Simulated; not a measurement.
# Electron bands of HgSe

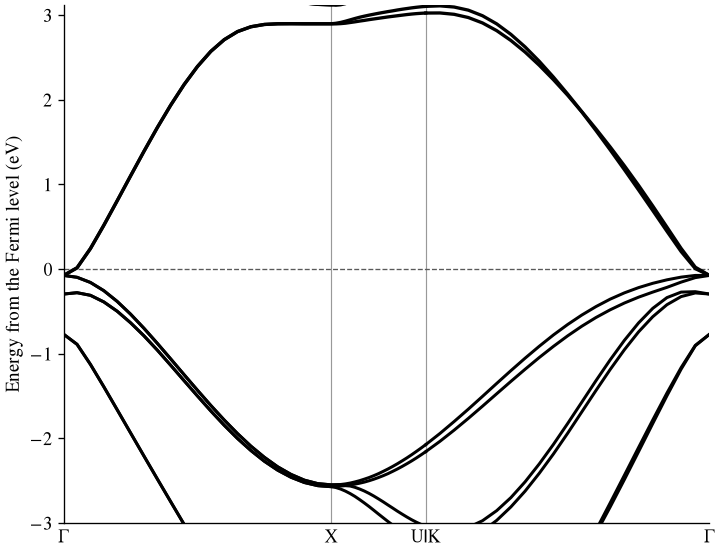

HgSe (space group F4̄3m, No. 216), a = 6.078 Å. The plot shows bands calculated with the r²SCAN functional and spin–orbit coupling (a plane-wave cutoff of 500 eV and 12 × 12 × 12 k-points). Zero is the Fermi level.

Two bands cross the Fermi level on these lines, so there is no gap. The lowest of them runs from −0.08 eV at Γ to 3.02 eV at U. Another, higher up, runs from −0.08 eV at Γ to 3.11 eV between K and Γ (about 5 % of the way from K).

Cost of the run (SCF and bands, r2SCAN, spin-orbit, HgSe, 2 atoms, k-mesh 12×12×12, cutoff 500 eV): 36 s of wall time on 4 threads of AMD EPYC 7R43 (Zen 3), shared host.
